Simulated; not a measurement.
**ZnO (zincite) under biaxial strain, [001] free**

How do the gap, the valleys and the masses of ZnO (zincite) change in a film strained to its substrate, grown along [001]? The cell was relaxed beforehand at this level; its volume lies 0.8 % under that of the starting entry.

Program: an electronic-structure code. Level of theory: DFT r2SCAN, scalar-relativistic, plane waves, PAW; PAW set soft_1. Results are calculated unless marked as measured.

## 1. The structure

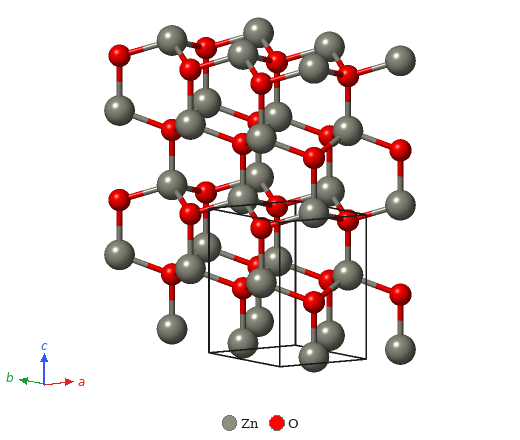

The starting structure, seen from a free direction (zinc grey, oxygen red). 2×3×2 cells are drawn. Some periodic images of atoms are drawn too.

## 2. Tight relaxation

The runs that follow take small differences, which need a base closer to rest than an ordinary relaxation gives.

Contents of input.yaml:

```yaml
crystal:
  lattice:
    - [3.2352092634, 0.0, 0.0]
    - [-1.6176046317, 2.8017734087, 0.0]
    - [0.0, 0.0, 5.2108005502]
  atoms:
    - { symbol: Zn, position: [0.3333333333, 0.6666666667, 0.4996591124] }
    - { symbol: Zn, position: [0.6666666667, 0.3333333333, -0.0003408876] }
    - { symbol: O, position: [0.6666666667, 0.3333333333, 0.3793508876] }
    - { symbol: O, position: [0.3333333333, 0.6666666667, 0.8793508876] }
kpoints:
  mp_grid: { grid: [9, 9, 4] }
hamiltonian:
  xc: r2scan
  pseudopotentials: { kind: paw, paw: { folder: soft_1 } }
scf:
  occupations: { method: fixed }
output:
  forces: true
  stress: true
  eigenvalues: true
basis:
  ecutwfc: 600.0
relax:
  adjacent_minimum: "off"
  f_tol: 0.001
  max_steps: 60
  cell: { stress_tol: 0.01 }
```

On the command line:

```console
> dft run input.yaml --threads 4 --pin off --max-ram 9216MiB --backend cpu --events-out ev --progress --plain --runs-dir out
```

Numbers of over 12 decimals in the logs are rounded to 6 here.

The log of the run:

```text
Engine: dft, x86_64-unknown-linux-gnu
Pseudopotentials: kind: paw
Pseudopotential: Zn, paw, valence charge 12, recommended cutoff 500 eV (meta_gga), soft_1/Zn.paw
Pseudopotential: O, paw, valence charge 6, recommended cutoff 500 eV (meta_gga), soft_1/O.paw
Functional definition: r2SCAN
  parameter k0 = 0.174
  parameter k1 = 0.065
  parameter a1 = 4.9479
[...]
cell:  # Å, volume = 47.2324 Å³
    - [3.235209, 0.0, 0.0]
    - [-1.617605, 2.801773, 0.0]
    - [0.0, 0.0, 5.2108005502]
  atoms:
    - { symbol: Zn, position: [0.333333, 0.666667, 0.4996591124] }
    - { symbol: Zn, position: [0.666667, 0.333333, -0.0003408876] }
    - { symbol: O, position: [0.666667, 0.333333, 0.3793508876] }
    - { symbol: O, position: [0.333333, 0.666667, 0.8793508876] }
[key lines of the parts left out:]
SCF converged after 7 iterations
Free energy (F): -7789.874604 eV
Fermi energy:    6.918348 eV
P = ⅓ Tr σ = -0.0004 GPa (-0.004 kbar)
```

It took 37 s on 4 threads of Intel Xeon at 2.50GHz (Skylake/Cascade Lake), shared host; peak memory 0.49 GiB; 57 s of CPU time.

Little changed from the start: no atom moved by 0.005 Å and no cell edge by 0.1 %.

A gap read on the k-mesh alone can miss the band edges.

This step gave:

* free energy: -7789.8746 eV
* pressure: -4.15e-4 GPa
* energy per atom: -1947.4687 eV
* volume per atom: 11.81 Å³/atom
* VBM k: 0, 0, 0
* CBM k: 0, 0, 0
* gap on the ground-state mesh: 1.235 eV
* direct gap on the ground-state mesh: 1.235 eV

## 3. Cell, strain +0 %

The free atoms are relaxed at fixed cell.

The unstrained member of the series.

Edit input.yaml of step 2 so:

```diff
@@ -16,3 +16,3 @@
 scf:
-  occupations: { method: fixed }
+  occupations: { method: gaussian, width: 0.02 }
 output:
@@ -27,2 +27 @@
   max_steps: 60
-  cell: { stress_tol: 0.01 }
```

The log of the run:

```text
[...]
--- Relaxed structure (2 steps of the walk, 2 accepted, 0 SCFs on fresh bases) ---
  F+E_penalty+E_count = -7789.87460361 eV   max|allowed force component| = 4.697e-5 eV/Å
  atoms:
    - { symbol: Zn, position: [0.333333, 0.666667, 0.4996591124] }
    - { symbol: Zn, position: [0.666667, 0.333333, -0.0003408876] }
    - { symbol: O, position: [0.666667, 0.333333, 0.3793508876] }
    - { symbol: O, position: [0.333333, 0.666667, 0.8793508876] }
[key lines of the parts left out:]
SCF converged after 2 iterations
Free energy (F): -7789.874604 eV
Fermi energy:    7.535829 eV
P = ⅓ Tr σ = -0.0004 GPa (-0.004 kbar)
```

It took 39 s on 4 threads; peak memory 0.5 GiB; 61 s of CPU time.

No atom moved by 0.005 Å in the relaxation.

The pressure is 0.00 GPa.

## 4. Band edges, strain +0 %

Central differences along 13 directions give the curvature at each extremum. Two step lengths are used, which the caption names.

input.yaml, the sections that differ from step 3:

```yaml
scf:
  occupations: { method: gaussian, width: 0.01 }
  n_extra_bands: 10
output:
  eigenvalues: true
  eigenstates:
    kpoints:
      - [0.0, 0.0, 0.0]
      - [0.004119196, -0.002059598, 0.0]
      - [0.0, 0.003567329, 0.0]
      - [0.0, 0.0, 0.006634597]
      - [0.002912712, 0.001066126, 0.0]
      - [0.002912712, -0.003978838, 0.0]
      - [0.002912712, -0.001456356, 0.004691369]
      - [0.002912712, -0.001456356, -0.004691369]
      [... 98 more points cut here ...]
checkpoint:
  read: start.run
  write: ck
  compress: false
  write_wavefunctions: false
  write_every: 100000
# crystal, kpoints, hamiltonian, basis: as in step 3
# relax: removed
```

The log of the run:

```text
[...]
Crystal: 4 atoms, lattice volume = 47.232 Å³
Basis set: ecut = 600 eV, 1581 PW (Γ), exchange–correlation on 108×108×180 points (64 copies of the dense FFT grid, shifted against one another)
Bands: 28, of which v1, the nominal top of the filled ones, is band 18 counted from 1 (17 counted from 0)
Symmetry: 12 space group operations
[...]
k-points: 36 of 324 (time reversal used)
[...]
--- Band table (eV; the first three rows and the last of 36) ---
  k-point 0: bands = [... 14 lower, 6.1035, 6.8214, 6.9184, 6.9184, 8.1531, 12.8012, 15.7489, 20.6898, ... 6 higher]
  k-point 1: bands = [... 14 lower, 6.2253, 6.2253, 6.8018, 6.8018, 9.2438, 12.2178, 16.2800, 20.0585, ... 6 higher]
  k-point 2: bands = [... 14 lower, 6.5162, 6.5162, 6.5162, 6.5162, 10.8542, 10.8542, 17.7577, 17.7577, ... 6 higher]
  k-point 35: bands = [... 14 lower, 4.1768, 4.1768, 5.6290, 5.6290, 15.4513, 15.4513, 15.6474, 15.6474, ... 6 higher]
[key lines of the parts left out:]
SCF converged after 3 iterations
Free energy (F): -7789.874604 eV
Fermi energy:    7.535752 eV
```

Run time: 25 s. Hardware: 4 threads; peak memory 0.49 GiB.

Principal masses from central differences at 0.008 and 0.03 1/Å; none where several bands meet, where no mass tensor could be fitted or where the gap at the point is too small for a parabola. Band extrema:

```csv
band,point,k1,k2,k3,valleys in the zone,degeneracy,E - E_VBM (eV),direct gap there (eV),m1 (m_e),m2 (m_e),m3 (m_e),DOS mass of one valley (m_e),conductivity mass (m_e),non-parabolicity (1/eV)
conduction,Γ,0,0,0,1,1,1.235,1.235,0.188,0.189,0.189,0.188,0.188,-
valence,Γ,0,0,0,1,2,0,1.235,-,-,-,-,-,-
```

The gap is 1.235 eV.

## 5. Cell, strain -0.5 %

The strain in the plane is imposed. The free axis is adjusted in a few runs until its stress vanishes, with the ions relaxed where symmetry leaves them free; the last run is shown.

The cell differs from the one that the last finished run ended in (a 3.235 → 3.219 Å, b 3.235 → 3.219 Å, c 5.211 → 5.237 Å).

Contents of input.yaml:

```yaml
crystal:
  lattice:
    - [3.2190332171, 0.0, 0.0]
    - [-1.6095166086, 2.7877645416, 0.0]
    - [0.0, 0.0, 5.2373903594]
  atoms:
    - { symbol: Zn, position: [0.3333333333, 0.6666666667, 0.4996591124] }
    - { symbol: Zn, position: [0.6666666667, 0.3333333333, -0.0003408876] }
    - { symbol: O, position: [0.6666666667, 0.3333333333, 0.3793508876] }
    - { symbol: O, position: [0.3333333333, 0.6666666667, 0.8793508876] }
kpoints:
  mp_grid: { grid: [9, 9, 4] }
hamiltonian:
  xc: r2scan
  pseudopotentials: { kind: paw, paw: { folder: soft_1 } }
scf:
  occupations: { method: gaussian, width: 0.02 }
output:
  forces: true
  stress: true
  eigenvalues: true
basis:
  ecutwfc: 600.0
relax:
  adjacent_minimum: "off"
  f_tol: 0.001
  max_steps: 60
```

The log of the run:

```text
[...]
Crystal: 4 atoms, lattice volume = 47.000 Å³
Basis set: ecut = 600 eV, 1557 PW (Γ), exchange–correlation on 108×108×180 points (64 copies of the dense FFT grid, shifted against one another)
Bands: 22, of which v1, the nominal top of the filled ones, is band 18 counted from 1 (17 counted from 0)
Symmetry: 12 space group operations
[...]
--- Relaxed structure (5 steps of the walk, 5 accepted, 0 SCFs on fresh bases) ---
  F+E_penalty+E_count = -7789.87295655 eV   max|allowed force component| = 1.570e-4 eV/Å
  atoms:
    - { symbol: Zn, position: [0.333333, 0.666667, 0.500979] }
    - { symbol: Zn, position: [0.666667, 0.333333, 0.000978511] }
    - { symbol: O, position: [0.666667, 0.333333, 0.378031] }
    - { symbol: O, position: [0.333333, 0.666667, 0.878031] }
[key lines of the parts left out:]
SCF converged after 2 iterations
Free energy (F): -7789.872957 eV
Fermi energy:    7.613058 eV
P = ⅓ Tr σ = 0.7423 GPa (7.423 kbar)
```

It took 49 s on 4 threads; peak memory 0.5 GiB; 1.8 min of CPU time.

Relaxation path:

```csv
step,energy less that of the first step (eV),largest force component (eV/Å)
1,0.0000,0.0894
2,-0.0004,0.0739
3,-0.0012,0.0059
4,-0.0013,0.0002
5,-0.0013,0.0002
```

The run keeps the 12 symmetry operations that it works with, so distortions that break them were not tested.

The relaxed structure:

```cif
data_structure
_symmetry_space_group_name_H-M 'P 1'
_symmetry_Int_Tables_number 1
_cell_length_a 3.2190
_cell_length_b 3.2190
_cell_length_c 5.2374
_cell_angle_alpha 90.000
_cell_angle_beta 90.000
_cell_angle_gamma 120.000
_cell_volume 47.00
loop_
_atom_site_label
_atom_site_type_symbol
_atom_site_fract_x
_atom_site_fract_y
_atom_site_fract_z
_atom_site_occupancy
Zn1 Zn 0.33333 0.66667 0.50098 1
Zn2 Zn 0.66667 0.33333 0.00098 1
O3 O 0.66667 0.33333 0.37803 1
O4 O 0.33333 0.66667 0.87803 1
```

With a free strain of +0.51 %, built into this cell, the stress on the free axis is gone.

## 6. Band edges, strain -0.5 %

Contents of input.yaml:

```yaml
crystal:
  lattice:
    - [3.2190332171, 0.0, 0.0]
    - [-1.6095166086, 2.7877645416, 0.0]
    - [0.0, 0.0, 5.2373903594]
  atoms:
    - { symbol: Zn, position: [0.3333333333, 0.6666666667, 0.5009785105] }
    - { symbol: Zn, position: [0.6666666667, 0.3333333333, 0.0009785105] }
    - { symbol: O, position: [0.6666666667, 0.3333333333, 0.3780314895] }
    - { symbol: O, position: [0.3333333333, 0.6666666667, 0.8780314895] }
kpoints:
  mp_grid: { grid: [9, 9, 4] }
hamiltonian:
  xc: r2scan
  pseudopotentials: { kind: paw, paw: { folder: soft_1 } }
scf:
  occupations: { method: gaussian, width: 0.01 }
  n_extra_bands: 10
output:
  eigenvalues: true
  eigenstates:
    kpoints:
      - [0.0, 0.0, 0.0]
      - [0.0040986, -0.0020493, 0.0]
      - [0.0, 0.003549492, 0.0]
      - [0.0, 0.0, 0.006668453]
      - [0.002898148, 0.001060796, 0.0]
      - [0.002898148, -0.003958944, 0.0]
      - [0.002898148, -0.001449074, 0.004715308]
      - [0.002898148, -0.001449074, -0.004715308]
      [... 98 more points cut here ...]
basis:
  ecutwfc: 600.0
checkpoint:
  read: start.run
  write: ck
  compress: false
  write_wavefunctions: false
  write_every: 100000
```

The log of the run:

```text
[...]
Crystal: 4 atoms, lattice volume = 47.000 Å³
Basis set: ecut = 600 eV, 1557 PW (Γ), exchange–correlation on 108×108×180 points (64 copies of the dense FFT grid, shifted against one another)
Bands: 28, of which v1, the nominal top of the filled ones, is band 18 counted from 1 (17 counted from 0)
Symmetry: 12 space group operations
[...]
k-points: 36 of 324 (time reversal used)
[...]
--- Band table (eV; the first three rows and the last of 36) ---
  k-point 0: bands = [... 14 lower, 6.1791, 6.8962, 6.9984, 6.9984, 8.2275, 12.9408, 15.7579, 20.8925, ... 6 higher]
  k-point 1: bands = [... 14 lower, 6.3014, 6.3014, 6.8809, 6.8809, 9.3171, 12.3221, 16.3190, 20.0455, ... 6 higher]
  k-point 2: bands = [... 14 lower, 6.5936, 6.5936, 6.5936, 6.5936, 10.9301, 10.9301, 17.7994, 17.7994, ... 6 higher]
  k-point 35: bands = [... 14 lower, 4.2596, 4.2596, 5.6564, 5.6564, 15.5128, 15.5128, 15.7124, 15.7124, ... 6 higher]
[key lines of the parts left out:]
SCF converged after 3 iterations
Free energy (F): -7789.872957 eV
Fermi energy:    7.612980 eV
```

Elapsed: 18 s, on 4 threads; peak memory 0.5 GiB.

Principal masses from central differences at 0.008 and 0.03 1/Å; none where several bands meet, where no mass tensor could be fitted or where the gap at the point is too small for a parabola. Band extrema:

```csv
band,point,k1,k2,k3,valleys in the zone,degeneracy,E - E_VBM (eV),direct gap there (eV),m1 (m_e),m2 (m_e),m3 (m_e),DOS mass of one valley (m_e),conductivity mass (m_e),non-parabolicity (1/eV)
conduction,Γ,0,0,0,1,1,1.229,1.229,0.186,0.191,0.191,0.189,0.189,-
valence,Γ,0,0,0,1,2,0,1.229,-,-,-,-,-,-
```

The gap is 1.229 eV, -6 meV against the first member of the series.

## 7. Cell, strain +0.5 %

The cell differs from the one that the last finished run ended in (a 3.219 → 3.251 Å, b 3.219 → 3.251 Å, c 5.237 → 5.184 Å).

Contents of input.yaml:

```yaml
crystal:
  lattice:
    - [3.2513853097, 0.0, 0.0]
    - [-1.6256926549, 2.8157822757, 0.0]
    - [0.0, 0.0, 5.184210741]
  atoms:
    - { symbol: Zn, position: [0.3333333333, 0.6666666667, 0.4996591124] }
    - { symbol: Zn, position: [0.6666666667, 0.3333333333, -0.0003408876] }
    - { symbol: O, position: [0.6666666667, 0.3333333333, 0.3793508876] }
    - { symbol: O, position: [0.3333333333, 0.6666666667, 0.8793508876] }
kpoints:
  mp_grid: { grid: [9, 9, 4] }
hamiltonian:
  xc: r2scan
  pseudopotentials: { kind: paw, paw: { folder: soft_1 } }
scf:
  occupations: { method: gaussian, width: 0.02 }
output:
  forces: true
  stress: true
  eigenvalues: true
basis:
  ecutwfc: 600.0
relax:
  adjacent_minimum: "off"
  f_tol: 0.001
  max_steps: 60
```

The log of the run:

```text
[...]
Crystal: 4 atoms, lattice volume = 47.462 Å³
Basis set: ecut = 600 eV, 1605 PW (Γ), exchange–correlation on 108×108×180 points (64 copies of the dense FFT grid, shifted against one another)
Bands: 22, of which v1, the nominal top of the filled ones, is band 18 counted from 1 (17 counted from 0)
Symmetry: 12 space group operations
[...]
--- Relaxed structure (4 steps of the walk, 4 accepted, 0 SCFs on fresh bases) ---
  F+E_penalty+E_count = -7789.87297029 eV   max|allowed force component| = 5.092e-4 eV/Å
  atoms:
    - { symbol: Zn, position: [0.333333, 0.666667, 0.498332] }
    - { symbol: Zn, position: [0.666667, 0.333333, -0.00166785] }
    - { symbol: O, position: [0.666667, 0.333333, 0.380678] }
    - { symbol: O, position: [0.333333, 0.666667, 0.880678] }
[key lines of the parts left out:]
SCF converged after 2 iterations
Free energy (F): -7789.872970 eV
Fermi energy:    7.458986 eV
P = ⅓ Tr σ = -0.7412 GPa (-7.412 kbar)
```

Elapsed: 48 s, on 4 threads; peak memory 0.5 GiB; 93 s of CPU time.

The steps of the relaxation:

```csv
step,energy less that of the first step (eV),largest force component (eV/Å)
1,0.0000,0.0908
2,-0.0004,0.0737
3,-0.0012,0.0005
4,-0.0012,0.0005
```

The run keeps the 12 symmetry operations that it works with, so distortions that break them were not tested.

With a free strain of -0.51 %, built into this cell, the stress on the free axis is gone.

## 8. Band edges, strain +0.5 %

Contents of input.yaml:

```yaml
crystal:
  lattice:
    - [3.2513853097, 0.0, 0.0]
    - [-1.6256926549, 2.8157822757, 0.0]
    - [0.0, 0.0, 5.184210741]
  atoms:
    - { symbol: Zn, position: [0.3333333333, 0.6666666667, 0.4983321473] }
    - { symbol: Zn, position: [0.6666666667, 0.3333333333, -0.0016678527] }
    - { symbol: O, position: [0.6666666667, 0.3333333333, 0.3806778527] }
    - { symbol: O, position: [0.3333333333, 0.6666666667, 0.8806778527] }
kpoints:
  mp_grid: { grid: [9, 9, 4] }
hamiltonian:
  xc: r2scan
  pseudopotentials: { kind: paw, paw: { folder: soft_1 } }
scf:
  occupations: { method: gaussian, width: 0.01 }
  n_extra_bands: 10
output:
  eigenvalues: true
  eigenstates:
    kpoints:
      - [0.0, 0.0, 0.0]
      - [0.004139792, -0.002069896, 0.0]
      - [0.0, 0.003585165, 0.0]
      - [0.0, 0.0, 0.006600742]
      - [0.002927275, 0.001071457, 0.0]
      - [0.002927275, -0.003998732, 0.0]
      - [0.002927275, -0.001463638, 0.00466743]
      - [0.002927275, -0.001463638, -0.00466743]
      [... 98 more points cut here ...]
basis:
  ecutwfc: 600.0
checkpoint:
  read: start.run
  write: ck
  compress: false
  write_wavefunctions: false
  write_every: 100000
```

The log of the run:

```text
[...]
Crystal: 4 atoms, lattice volume = 47.462 Å³
Basis set: ecut = 600 eV, 1605 PW (Γ), exchange–correlation on 108×108×180 points (64 copies of the dense FFT grid, shifted against one another)
Bands: 28, of which v1, the nominal top of the filled ones, is band 18 counted from 1 (17 counted from 0)
Symmetry: 12 space group operations
[...]
k-points: 36 of 324 (time reversal used)
[...]
--- Band table (eV; the first three rows and the last of 36) ---
  k-point 0: bands = [... 14 lower, 6.0285, 6.7456, 6.8392, 6.8392, 8.0786, 12.6646, 15.7415, 20.4910, ... 6 higher]
  k-point 1: bands = [... 14 lower, 6.1499, 6.1499, 6.7237, 6.7237, 9.1715, 12.1153, 16.2438, 20.0752, ... 6 higher]
  k-point 2: bands = [... 14 lower, 6.4398, 6.4398, 6.4398, 6.4398, 10.7801, 10.7801, 17.7193, 17.7193, ... 6 higher]
  k-point 35: bands = [... 14 lower, 4.0959, 4.0959, 5.6042, 5.6042, 15.3891, 15.3891, 15.5825, 15.5825, ... 6 higher]
[key lines of the parts left out:]
SCF converged after 3 iterations
Free energy (F): -7789.872970 eV
Fermi energy:    7.458908 eV
```

Elapsed: 24 s, on 4 threads; peak memory 0.5 GiB.

Principal masses from central differences at 0.008 and 0.03 1/Å; none where several bands meet, where no mass tensor could be fitted or where the gap at the point is too small for a parabola. Band extrema:

```csv
band,point,k1,k2,k3,valleys in the zone,degeneracy,E - E_VBM (eV),direct gap there (eV),m1 (m_e),m2 (m_e),m3 (m_e),DOS mass of one valley (m_e),conductivity mass (m_e),non-parabolicity (1/eV)
conduction,Γ,0,0,0,1,1,1.239,1.239,0.186,0.187,0.189,0.187,0.187,-
valence,Γ,0,0,0,1,2,0,1.239,-,-,-,-,-,-
```

The gap is 1.239 eV, +5 meV against the first member of the series.

(Part 1 of 3 ends here.)

[Launcher and loader lines and one remark on files are left out of these logs.]

[Logs are printed without paths, hosts, clocks, repeated set-up lines and the standing remarks that a program may print on its own settings, such as how far it seeks lower states.]

[Hosts, paths, dates, database ids (printed as entryN), source tags and the programs' standing remarks are cut or masked in the printed files.]
